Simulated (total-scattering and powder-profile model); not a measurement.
# A simulated diffractometer scan of Bi₂MoO₆

Bi₂MoO₆, orthorhombic, space group Pca2₁ (No. 29), a = 5.487 Å, b = 16.226 Å and c = 5.506 Å. The scan is simulated, not measured: kinematic lines for Cu Kα₁ radiation, an instrument's peak width, a microstrain of 0.1 %, a background and counting noise; each point is the mean of four steps.

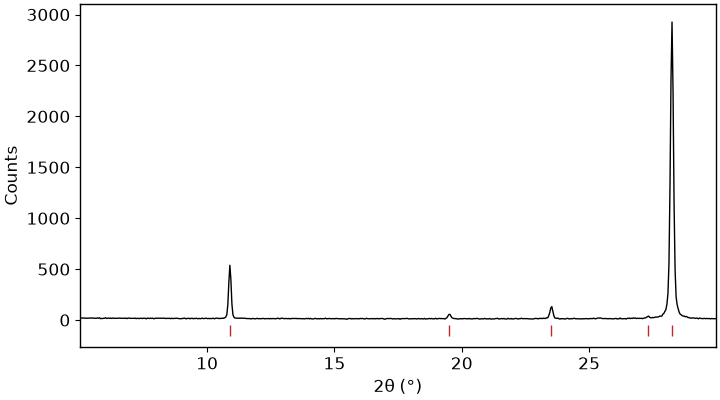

The ticks mark the lines that reach 0.4 % of the strongest; all three that reach 3 % of the strongest form maxima of their own. The highest peak, at 28.26°, is (131) with d = 3.156 Å.
